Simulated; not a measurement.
# Magnetic state of CrBrO from several starts

Aim: find out whether CrBrO carries moments, and which collinear order costs least.

Calculated with an electronic-structure code; PBEsol with U = 3.5 eV on Cr d; plane-wave spin-polarised DFT, collinear, default PAW files, self-consistent single point.

## 1. Set-up

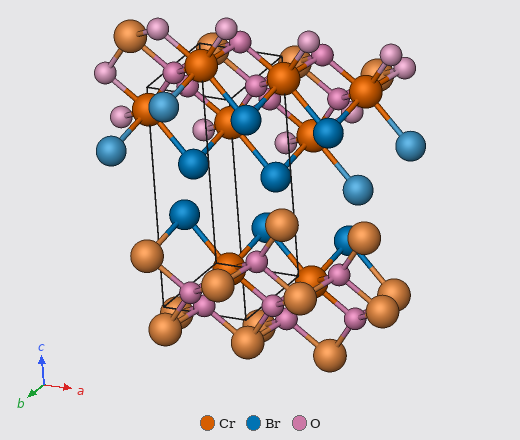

Start, viewed from a free direction; chromium orange, bromine blue, oxygen pink. 2×1×1 cells are drawn. Some periodic images of atoms are drawn too.

## 2. Run 1 (ferro ++)

A self-consistent run from these starting moments shows which magnetic state they lead to.

All moments start parallel, the simplest order.

input.yaml

```yaml
crystal:
  lattice:
    - [3.232, 0.0, 0.0]
    - [0.0, 3.863, 0.0]
    - [0.0, 0.0, 8.36]
  atoms:
    - { symbol: Cr, position: [0.5, 0.5, 0.102], spin: 3.0 }
    - { symbol: Cr, position: [0.0, 0.0, 0.898], spin: 3.0 }
    - { symbol: Br, position: [0.0, 0.5, 0.32] }
    - { symbol: Br, position: [0.5, 0.0, 0.68] }
    - { symbol: O, position: [0.0, 0.5, 0.965] }
    - { symbol: O, position: [0.5, 0.0, 0.035] }
magnetization:
  spin_polarized: true
kpoints:
  mp_grid: { grid: [10, 8, 4] }
hamiltonian:
  xc: pbesol
  hubbard:
    sites: [{ species: Cr, l: d, u_eff: 3.5 }]
    projectors: ortho-atomic
scf:
  occupations: { method: fermi_dirac, width: 0.1 }
checkpoint:
  write: ground.run
  compress: false
  write_wavefunctions: false
  write_every: 100000
```

Launch:

```bash
$ dft run input.yaml --threads 4 --pin off --max-ram 8192MiB --backend cpu --events-out ev --progress --plain --runs-dir out
```

Numbers of over 12 decimals in the logs are rounded to 6 here.

Output:

```text
Engine: dft, x86_64-unknown-linux-gnu
Pseudopotentials: kind: paw
Pseudopotential: Cr, paw, valence charge 14, recommended cutoff 420 eV (normal), Cr.paw
Pseudopotential: Br, paw, valence charge 7, recommended cutoff 420 eV (normal), Br.paw
Pseudopotential: O, paw, valence charge 6, recommended cutoff 420 eV (normal), O.paw
Functional definition: PBEsol
  exchange = pbesol_x
  correlation = pbesol_c
Crystal: 6 atoms, lattice volume = 104.376 Å³
Basis set: ecut = 420 eV, 2061 PW (Γ)
Bands: 36, of which v1, the nominal top of the filled ones, is band 27 counted from 1 (26 counted from 0)
Symmetry: 8 space group operations
Space group: Pmmn (ITA 59), of the structure as read, at distance tolerance 4.7e-5 Å
Magnetic group: BNS 59.405 (UNI 503), of the structure as read, at distance tolerance 4.7e-5 Å
k-points: 90 of 320
Non-local potential: Cr, projectors of the file, l = 0: 3, l = 1: 2, l = 2: 3, l = 3: 1
Non-local potential: Br, projectors of the file, l = 0: 2, l = 1: 2, l = 2: 2
Non-local potential: O, projectors of the file, l = 0: 2, l = 1: 2, l = 2: 1
PAW form: soft (Blöchl's): semilocal exchange-correlation on the pseudo side does not see the compensation charge
PAW frozen core: Cr, regenerated for the run's functional, and the local potential with it (the file was generated under x = pbe(κ = 0.804, μ = 0.219515), c = pbe(β = 0.066725))
PAW frozen core: Br, regenerated for the run's functional, and the local potential with it (the file was generated under x = pbe(κ = 0.804, μ = 0.219515), c = pbe(β = 0.066725))
PAW frozen core: O, regenerated for the run's functional, and the local potential with it (the file was generated under x = pbe(κ = 0.804, μ = 0.219515), c = pbe(β = 0.066725))
PAW one-centre angular grid: Cr, 590 points (default); XC on 64 Gauss nodes
PAW one-centre angular grid: Br, 110 points (default); XC on 64 Gauss nodes
PAW one-centre angular grid: O, 110 points (default); XC on 64 Gauss nodes
Initial density: superposition of atomic densities (chi_scale 0.1, normalization cell, long waves kept (reshape's long-wave potential 0.02 eV rms))
Starting moments: Σ|m| = 6 μB on 2 of 6 sites
Initial wavefunctions: pseudopotential atomic-orbital guess
Functional: x = pbesol(κ = 0.804, μ = 0.123457), c = pbesol(β = 0.046)
iter 1 solved again at ethr=2.33e-3 eV; its pass at ethr=3.10e-3 eV (dr2=1.26e0 eV) is discarded
SCF iter   1: F=—  HF=-13289.712199 eV  |F-HF|=—  |Δ(HF+E_count)|=         —  Δρ=3.16e-2 (↑3.16e-2 ↓2.37e-2)  dr2=1.29e0  dr2_m=4.47e-1  M=6.000 μB ∫|m|=7.054 μB  β_m=1.00  ethr=2.33e-3  ⟨swp⟩=1.0  Hψ=34498  notcnv=0
preconditioner: auto → Kerker (q_TF=auto, 2.444 Å⁻¹)  [metal: Δε(μ)=0.056 eV  Ē_g=10.197 eV  σ=0.100 eV  W_gap=0.14  n_scr=22 (ndim 8)  ℏωp=22.4 eV  f_vac=0.063  D(μ)=0.76/eV (n_scr^D=2)]
spin=Collinear: Kerker preconditioning applied to the charge; magnetization (m = ρ↑ − ρ↓) channel mixes plain (no charge-response kernel on spin).
SCF iter   2: F=—  HF=-13290.930980 eV  |F-HF|=—  |Δ(HF+E_count)|=    1.22e0  Δρ=1.70e-2 (↑1.70e-2 ↓1.29e-2)  dr2=8.42e-1  dr2_m=1.41e-2  M=6.000 μB ∫|m|=7.152 μB  β_m=1.00  ethr=2.33e-3  ⟨swp⟩=2.3  Hψ=9905  notcnv=0
SCF iter   3: F=—  HF=-13291.371987 eV  |F-HF|=—  |Δ(HF+E_count)|=   4.41e-1  Δρ=5.57e-3 (↑5.57e-3 ↓4.07e-3)  dr2=1.61e-1  dr2_m=1.49e-3  M=6.000 μB ∫|m|=7.174 μB  β_m=1.00  ethr=1.56e-3  ⟨swp⟩=2.3  Hψ=11032  notcnv=0
SCF iter   4: F=—  HF=-13291.589803 eV  |F-HF|=—  |Δ(HF+E_count)|=   2.18e-1  Δρ=3.37e-3 (↑2.71e-3 ↓3.37e-3)  dr2=4.12e-2  dr2_m=8.87e-4  M=6.000 μB ∫|m|=7.093 μB  β_m=0.30  ethr=2.98e-4  ⟨swp⟩=2.1  Hψ=10003  notcnv=0  defer=48
SCF iter   5: F=—  HF=-13291.758792 eV  |F-HF|=—  |Δ(HF+E_count)|=   1.69e-1  Δρ=4.77e-3 (↑4.77e-3 ↓1.87e-3)  dr2=2.85e-2  dr2_m=6.49e-3  M=6.000 μB ∫|m|=6.994 μB  β_m=0.30  ethr=7.63e-5  ⟨swp⟩=2.1  Hψ=10778  notcnv=0  defer=54
SCF iter   6: F=—  HF=-13291.855629 eV  |F-HF|=—  |Δ(HF+E_count)|=   9.68e-2  Δρ=3.27e-3 (↑1.18e-3 ↓3.27e-3)  dr2=1.47e-2  dr2_m=3.19e-3  M=6.000 μB ∫|m|=6.964 μB  β_m=0.30  ethr=5.28e-5  ⟨swp⟩=2.0  Hψ=13038  notcnv=0  defer=56
SCF iter   7: F=—  HF=-13291.905230 eV  |F-HF|=—  |Δ(HF+E_count)|=   4.96e-2  Δρ=2.58e-3 (↑2.07e-3 ↓2.58e-3)  dr2=2.50e-3  dr2_m=4.80e-3  M=6.000 μB ∫|m|=6.904 μB  β_m=0.30  ethr=2.72e-5  ⟨swp⟩=1.2  Hψ=6912  notcnv=0  defer=56
SCF iter   8: F=—  HF=-13291.936868 eV  |F-HF|=—  |Δ(HF+E_count)|=   3.16e-2  Δρ=2.36e-3 (↑2.19e-3 ↓2.36e-3)  dr2=4.17e-4  dr2_m=4.83e-3  M=6.000 μB ∫|m|=6.857 μB  β_m=0.30  ethr=4.63e-6  ⟨swp⟩=2.8  Hψ=11694  notcnv=0  defer=56
SCF iter   9: F=—  HF=-13291.956297 eV  |F-HF|=—  |Δ(HF+E_count)|=   1.94e-2  Δρ=3.10e-3 (↑3.10e-3 ↓1.61e-3)  dr2=3.00e-3  dr2_m=5.26e-3  M=6.000 μB ∫|m|=6.811 μB  β_m=0.30  ethr=7.73e-7  ⟨swp⟩=2.1  Hψ=11231  notcnv=0  defer=56
[...]
SCF iter  15: F=—  HF=-13291.986518 eV  |F-HF|=—  |Δ(HF+E_count)|=   1.46e-3  Δρ=2.36e-3 (↑2.36e-3 ↓1.93e-4)  dr2=6.48e-3  dr2_m=1.45e-3  M=6.000 μB ∫|m|=6.672 μB  β_m=0.30  ethr=7.73e-7  ⟨swp⟩=1.0  Hψ=6370  notcnv=0  defer=56
Mixer restart at iter 15: flushing history
spin-set hold released at iteration 15 (site moments' squared step at or under half its running peak, from the soft ceiling on): the magnetisation degrees of freedom join the quasi-Newton model from the next iteration; the mixer history was flushed
SCF iter  16: F=—  HF=-13291.986248 eV  |F-HF|=—  |Δ(HF+E_count)|=   2.70e-4  Δρ=1.15e-3 (↑1.15e-3 ↓6.68e-4)  dr2=8.88e-4  dr2_m=7.25e-4  M=6.000 μB ∫|m|=6.665 μB  β_m=0.42  ethr=7.73e-7  ⟨swp⟩=2.4  Hψ=11536  notcnv=0  defer=56
SCF iter  17: F=—  HF=-13291.986908 eV  |F-HF|=—  |Δ(HF+E_count)|=   6.60e-4  Δρ=7.30e-4 (↑7.30e-4 ↓5.13e-4)  dr2=2.53e-4  dr2_m=3.51e-4  M=6.000 μB ∫|m|=6.648 μB  β_m=0.64  ethr=7.73e-7  ⟨swp⟩=2.1  Hψ=8936  notcnv=0  defer=56
SCF iter  18: F=—  HF=-13291.987408 eV  |F-HF|=—  |Δ(HF+E_count)|=   5.00e-4  Δρ=1.73e-4 (↑8.13e-5 ↓1.73e-4)  dr2=2.22e-5  dr2_m=1.45e-5  M=6.000 μB ∫|m|=6.617 μB  β_m=0.82  ethr=4.69e-7  ⟨swp⟩=2.5  Hψ=11259  notcnv=0  defer=56
SCF iter  19: F=—  HF=-13291.987414 eV  |F-HF|=—  |Δ(HF+E_count)|=   6.52e-6  Δρ=4.29e-5 (↑4.29e-5 ↓2.49e-5)  dr2=4.22e-6  dr2_m=1.29e-7  M=6.000 μB ∫|m|=6.612 μB  β_m=0.79  ethr=4.10e-8  ⟨swp⟩=2.4  Hψ=9909  notcnv=0  defer=106
SCF iter  20: F=—  HF=-13291.987414 eV  |F-HF|=—  |Δ(HF+E_count)|=   1.03e-7  Δρ=1.51e-5 (↑1.51e-5 ↓1.18e-5)  dr2=3.20e-6  dr2_m=1.10e-8  M=6.000 μB ∫|m|=6.612 μB  β_m=0.89  ethr=7.81e-9  ⟨swp⟩=2.2  Hψ=9804  notcnv=0  defer=106
SCF iter  21: F=—  HF=-13291.987414 eV  |F-HF|=—  |Δ(HF+E_count)|=   1.16e-7  Δρ=5.56e-6 (↑5.56e-6 ↓4.90e-6)  dr2=9.37e-7  dr2_m=2.58e-9  M=6.000 μB ∫|m|=6.612 μB  β_m=0.95  ethr=5.92e-9  ⟨swp⟩=1.0  Hψ=6309  notcnv=0  defer=106
SCF iter  22: F=—  HF=-13291.987414 eV  |F-HF|=—  |Δ(HF+E_count)|=   3.42e-8  Δρ=4.25e-6 (↑4.25e-6 ↓3.18e-6)  dr2=1.03e-7  dr2_m=3.95e-10  M=6.000 μB ∫|m|=6.612 μB  β_m=0.97  ethr=1.73e-9  ⟨swp⟩=2.0  Hψ=8284  notcnv=0  defer=106
SCF iter  23: F=-13291.987414 eV  HF=-13291.987414 eV  |F-HF|=6.52e-9  |Δ(HF+E_count)|=   1.27e-8  Δρ=1.36e-6 (↑1.36e-6 ↓7.56e-7)  dr2=1.13e-8  dr2_m=1.68e-10  M=6.000 μB ∫|m|=6.612 μB  ethr=1.85e-10  ⟨swp⟩=2.7  Hψ=12706  notcnv=0
SCF 1 converged in 23 iterations: F = -13291.987414 eV  dr2 = 1.13e-8
  greatest PAW one-centre occupation: 1.000 electrons in one spin orbital (limit 2), on the Cr atom at site 1 (counted from 0), in its partial waves of l = 0
SCF converged after 23 iterations
Magnetization: 6.0000 μB (30.0000 up, 24.0000 down)
Absolute magnetization: 6.6085 μB (∫|ρ↑−ρ↓|, with the PAW one-centre terms)
Spin contamination: 0.1119 ħ² per cell (⟨S²⟩ above its minimum at these occupations)
Per-site moments (μB) at R_I (Å): [(2.494951, 0.817043), (2.494951, 0.817043), (-0.045142, 1.004748), (-0.045142, 1.004748), (-0.064143, 0.817043), (-0.064143, 0.817043)]
Free energy (F): -13291.987414 eV
Harris-Foulkes:  -13291.987414 eV  (|F-HF|=6.52e-9)
Internal energy: -13291.987062 eV  (E = F + TS)
E sigma→0 (E₀):  -13291.987238 eV
Entropy (-TS):   -0.000352 eV (-0.059 meV/atom)
Fermi energy:    7.294328 eV
--- Per-component energies (eV) ---
  E_band       = -668.584397
  E_kinetic    = 1298.547509
  E_local      = -8770.625012  (includes V_loc(G=0)·N_el)
  E_nonlocal   = 403.658041
  E_hartree    = 3863.337458
  E_xc         = -943.784683
  E_vxc        = -746.814138  (∫ρ·V_xc dr)
  E_hubbard    = 3.849517  (on-site DFT+U / exact-exchange correction)
  E_vhub       = -7.864816  (the Hubbard potential's part of the band-sum identity)
  E_paw        = -7046.686218  (= ΣΔE_a)
  E_vpaw       = -572.176124  (= ΣTr[D̂ρ^β])
  E_aug_tail   = 0.005689  (compensation charges beyond the density's cutoff)
  E_ewald      = -2100.864479
  E_core_change = 0.575115  (= ΣΔE_core)
  E_smearing   = -0.000352  (= −TS)
  E_closure    = 0.000000  (closes the sum)
  Σ components = -13291.987414   (vs F -13291.987414, Δ=0.00e0)
Occupation matrices written to <dir>
```

The job ended after 14 s (4 threads of Intel Xeon Platinum 8488C (Sapphire Rapids), shared host; peak memory 0.9 GiB; 51 s of CPU time).

Site moment by atom:

```
atom  site moment (μB)
 Cr1              2.49
 Cr2              2.49
 Br3             -0.05
 Br4             -0.05
  O5             -0.06
  O6             -0.06
```

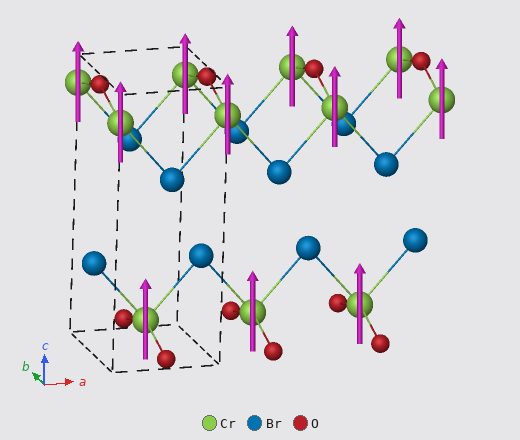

Site moment as arrows, the longest 2.49 μB. Up and down stand for the sign. Arrows give size and sign along the axis of quantisation, drawn up and down the page. 3×1×1 cells are drawn. Some periodic images of atoms are drawn too.

The run ends ferromagnetic, with moments up to 2.49 μB.

## 3. Order 2, typed as antiferro +−

Now an order with opposed moments, at the same cutoff and smearing.

The shells start from the occupation matrices of the lowest run so far, in the hope that the orders share one orbital state.

input.yaml

```yaml
crystal:
  lattice:
    - [3.232, 0.0, 0.0]
    - [0.0, 3.863, 0.0]
    - [0.0, 0.0, 8.36]
  atoms:
    - { symbol: Cr, position: [0.5, 0.5, 0.102], spin: 3.0 }
    - { symbol: Cr, position: [0.0, 0.0, 0.898], spin: -3.0 }
    - { symbol: Br, position: [0.0, 0.5, 0.32] }
    - { symbol: Br, position: [0.5, 0.0, 0.68] }
    - { symbol: O, position: [0.0, 0.5, 0.965] }
    - { symbol: O, position: [0.5, 0.0, 0.035] }
magnetization:
  spin_polarized: true
kpoints:
  mp_grid: { grid: [10, 8, 4] }
hamiltonian:
  xc: pbesol
  hubbard:
    occupation_matrices:
      a0_more:
        matrix:
          - [0.8856, 0.0, 0.0, -0.2311, 0.0]
          - [0.0, 0.4193, 0.0, 0.0, 0.0]
          - [0.0, 0.0, 0.9817, 0.0, 0.0]
          - [-0.2311, 0.0, 0.0, 0.4568, 0.0]
          - [0.0, 0.0, 0.0, 0.0, 0.9886]
      a0_less:
        matrix:
          - [0.1054, 0.0, 0.0, 0.0427, 0.0]
          - [0.0, 0.2552, 0.0, 0.0, 0.0]
          - [0.0, 0.0, 0.085, 0.0, 0.0]
          - [0.0427, 0.0, 0.0, 0.1935, 0.0]
          - [0.0, 0.0, 0.0, 0.0, 0.0757]
      a1_more:
        matrix:
          - [0.8856, 0.0, 0.0, -0.2311, 0.0]
          - [0.0, 0.4193, 0.0, 0.0, 0.0]
          - [0.0, 0.0, 0.9817, 0.0, 0.0]
          - [-0.2311, 0.0, 0.0, 0.4568, 0.0]
          - [0.0, 0.0, 0.0, 0.0, 0.9886]
      a1_less:
        matrix:
          - [0.1054, 0.0, 0.0, 0.0427, 0.0]
          - [0.0, 0.2552, 0.0, 0.0, 0.0]
          - [0.0, 0.0, 0.085, 0.0, 0.0]
          - [0.0427, 0.0, 0.0, 0.1935, 0.0]
          - [0.0, 0.0, 0.0, 0.0, 0.0757]
    sites:
      - { site: 0, l: d, u_eff: 3.5, starting_ns: [{ spin: up, occupation_matrix: a0_more }, { spin: down, occupation_matrix: a0_less }] }
      - { site: 1, l: d, u_eff: 3.5, starting_ns: [{ spin: up, occupation_matrix: a1_less }, { spin: down, occupation_matrix: a1_more }] }
    projectors: ortho-atomic
scf:
  occupations: { method: fermi_dirac, width: 0.1 }
  lower_state_search: "off"
checkpoint:
  write: ground.run
  compress: false
  write_wavefunctions: false
  write_every: 100000
```

Output:

```text
[...]
Crystal: 6 atoms, lattice volume = 104.376 Å³
Basis set: ecut = 420 eV, 2061 PW (Γ)
Bands: 36, of which v1, the nominal top of the filled ones, is band 27 counted from 1 (26 counted from 0)
Symmetry: 4 space group operations
[...]
k-points: 90 of 320 (time reversal used)
[...]
Starting moments: Σ|m| = 6 μB on 2 of 6 sites
Starting magnetic order: antiferromagnet; an inversion exchanges its spin sublattices: spin-degenerate at every k-point
[...]
SCF iter   1: F=—  HF=-13291.056031 eV  |F-HF|=—  |Δ(HF+E_count)|=         —  Δρ=3.45e-2 (↑3.45e-2 ↓3.45e-2)  dr2=1.73e0  dr2_m=6.00e-1  M=0.000 μB ∫|m|=6.401 μB  β_m=1.00  ethr=3.10e-3  ⟨swp⟩=6.3  Hψ=27300  notcnv=0
[...]
spin=Collinear: Resta preconditioning applied to the charge; magnetization (m = ρ↑ − ρ↓) channel mixes plain (no charge-response kernel on spin).
SCF iter   2: F=—  HF=-13291.760402 eV  |F-HF|=—  |Δ(HF+E_count)|=   7.04e-1  Δρ=1.55e-2 (↑1.55e-2 ↓1.55e-2)  dr2=6.36e-1  dr2_m=7.60e-3  M=-0.000 μB ∫|m|=6.568 μB  β_m=1.00  ethr=3.10e-3  ⟨swp⟩=3.0  Hψ=13777  notcnv=0  defer=298
[...]
SCF iter  20: F=-13291.944186 eV  HF=-13291.944186 eV  |F-HF|=2.17e-9  |Δ(HF+E_count)|=   1.40e-8  Δρ=1.43e-6 (↑1.43e-6 ↓1.43e-6)  dr2=5.08e-9  dr2_m=8.19e-10  M=0.000 μB ∫|m|=6.525 μB  ethr=1.85e-10  ⟨swp⟩=3.0  Hψ=13835  notcnv=0
SCF 1 converged in 20 iterations: F = -13291.944186 eV  dr2 = 5.08e-9
[...]
SCF converged after 20 iterations
Magnetization: 0.0000 μB (27.0000 up, 27.0000 down)
Absolute magnetization: 6.5302 μB (∫|ρ↑−ρ↓|, with the PAW one-centre terms)
[...]
Per-site moments (μB) at R_I (Å): [(2.466461, 0.817043), (-2.466463, 0.817043), (-0.042508, 1.004748), (0.042508, 1.004748), (-0.000622089, 0.817043), (0.000625891, 0.817043)]
Free energy (F): -13291.944186 eV
[...]
Internal energy: -13291.944104 eV  (E = F + TS)
E sigma→0 (E₀):  -13291.944145 eV
Entropy (-TS):   -0.000082 eV (-0.014 meV/atom)
Fermi energy:    7.331120 eV
[...]
--- Specified on-site occupations, and those of the state reported ---
  electrons in the specified blocks: 8.8936 specified, 8.8952 found
  site 1 (l=d) ↓: largest change of an orbital's occupation 0.0131; electrons 3.7320 specified, 3.7153 found; spectral distance 0.0144
  site 0 (l=d) ↑: largest change of an orbital's occupation 0.0131; electrons 3.7320 specified, 3.7153 found; spectral distance 0.0144
[...]
Occupation matrices written to <dir>
```

Run time: 19 s. Hardware: 4 threads; peak memory 0.88 GiB; 75 s of CPU time.

Site moment by atom:

```
atom  site moment (μB)
 Cr1              2.47
 Cr2             -2.47
 Br3             -0.04
 Br4              0.04
  O5              0.00
  O6              0.00
```

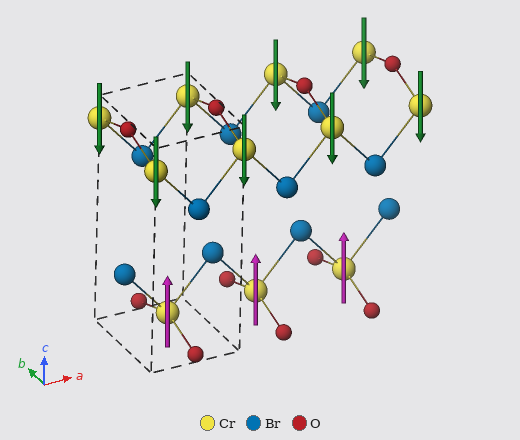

Site moment as arrows, the longest 2.47 μB. Up and down stand for the sign. Arrows give size and sign along the axis of quantisation, drawn up and down the page. The two directions have two colours. 3×1×1 cells are drawn. Some periodic images of atoms are drawn too.

The run ends antiferromagnetic, with moments up to 2.47 μB, 7.20 meV an atom above the first run in free energy.

## 4. Order 3, typed as antiferro q=(1/2,0,0) +−+−

Wavevectors q are in fractions of the reciprocal vectors of the first cell as typed.

The shells start from the occupation matrices of the lowest run so far, in the hope that the orders share one orbital state.

The cell is doubled to 12 atoms to hold this order.

input.yaml, as its differences from that of step 3:

```diff
@@ -2,3 +2,3 @@
   lattice:
-    - [3.232, 0.0, 0.0]
+    - [6.464, 0.0, 0.0]
     - [0.0, 3.863, 0.0]
@@ -6,8 +6,14 @@
   atoms:
-    - { symbol: Cr, position: [0.5, 0.5, 0.102], spin: 3.0 }
-    - { symbol: Cr, position: [0.0, 0.0, 0.898], spin: -3.0 }
+    - { symbol: Cr, position: [0.25, 0.5, 0.102], spin: 3.0 }
+    - { symbol: Cr, position: [0.75, 0.5, 0.102], spin: -3.0 }
+    - { symbol: Cr, position: [0.0, 0.0, 0.898], spin: 3.0 }
+    - { symbol: Cr, position: [0.5, 0.0, 0.898], spin: -3.0 }
     - { symbol: Br, position: [0.0, 0.5, 0.32] }
-    - { symbol: Br, position: [0.5, 0.0, 0.68] }
+    - { symbol: Br, position: [0.5, 0.5, 0.32] }
+    - { symbol: Br, position: [0.25, 0.0, 0.68] }
+    - { symbol: Br, position: [0.75, 0.0, 0.68] }
     - { symbol: O, position: [0.0, 0.5, 0.965] }
-    - { symbol: O, position: [0.5, 0.0, 0.035] }
+    - { symbol: O, position: [0.5, 0.5, 0.965] }
+    - { symbol: O, position: [0.25, 0.0, 0.035] }
+    - { symbol: O, position: [0.75, 0.0, 0.035] }
 magnetization:
@@ -15,3 +21,3 @@
 kpoints:
-  mp_grid: { grid: [10, 8, 4] }
+  mp_grid: { grid: [5, 8, 4] }
 hamiltonian:
@@ -50,3 +56,5 @@
       - { site: 0, l: d, u_eff: 3.5, starting_ns: [{ spin: up, occupation_matrix: a0_more }, { spin: down, occupation_matrix: a0_less }] }
-      - { site: 1, l: d, u_eff: 3.5, starting_ns: [{ spin: up, occupation_matrix: a1_less }, { spin: down, occupation_matrix: a1_more }] }
+      - { site: 1, l: d, u_eff: 3.5, starting_ns: [{ spin: up, occupation_matrix: a0_less }, { spin: down, occupation_matrix: a0_more }] }
+      - { site: 2, l: d, u_eff: 3.5, starting_ns: [{ spin: up, occupation_matrix: a1_more }, { spin: down, occupation_matrix: a1_less }] }
+      - { site: 3, l: d, u_eff: 3.5, starting_ns: [{ spin: up, occupation_matrix: a1_less }, { spin: down, occupation_matrix: a1_more }] }
     projectors: ortho-atomic
```

Output:

```text
[...]
Crystal: 12 atoms, lattice volume = 208.753 Å³
Basis set: ecut = 420 eV, 4091 PW (Γ)
Bands: 72, of which v1, the nominal top of the filled ones, is band 54 counted from 1 (53 counted from 0)
Symmetry: 4 space group operations
[...]
k-points: 55 of 160
[...]
Starting moments: Σ|m| = 12 μB on 4 of 12 sites
[...]
Free energy (F): -26583.910849 eV
[...]
Internal energy: -26583.910757 eV  (E = F + TS)
E sigma→0 (E₀):  -26583.910803 eV
Entropy (-TS):   -0.000091 eV (-0.008 meV/atom)
Fermi energy:    7.296804 eV
[...]
--- Specified on-site occupations, and those of the state reported ---
  electrons in the specified blocks: 17.7872 specified, 17.7968 found
[...]
Occupation matrices written to <dir>
[key lines of the parts left out:]
SCF converged after 12 iterations
Magnetization: -0.0000 μB (54.0000 up, 54.0000 down)
```

Elapsed: 22 s, on 4 threads; peak memory 1.7 GiB.

Site moment by atom:

```
atom  site moment (μB)
 Cr1              2.47
 Cr2             -2.47
 Cr3              2.47
 Cr4             -2.47
 Br5              0.00
 Br6              0.00
 Br7              0.00
 Br8              0.00
  O9             -0.03
 O10              0.03
 O11             -0.03
 O12              0.03
```

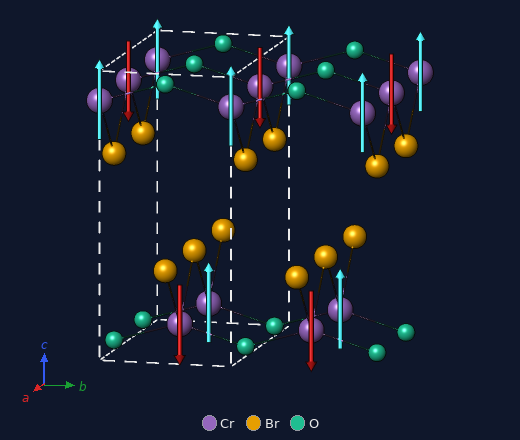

Site moment as arrows, the longest 2.47 μB. Up and down stand for the sign. Arrows give size and sign along the axis of quantisation, drawn up and down the page. The two directions have two colours. 1×2×1 cells are drawn. Some periodic images of atoms are drawn too.

The run ends antiferromagnetic, with moments up to 2.47 μB, 5.33 meV an atom above the first run in free energy.

(Continued in part 2 of 2.)

[Logs and program files are shortened in this print: banners, set-up blocks, solver, clock and traceback lines can be left out without a mark of their own.]

[Logs are printed without paths, hosts, clocks, repeated set-up lines and the standing remarks that a program may print on its own settings, such as how far it seeks lower states.]

[Hosts, paths, dates, database ids (printed as entryN), source tags and the programs' standing remarks are cut or masked in the printed files.]

[Where a cell is said to come from a database of computed structures, the database is the Materials Project.]
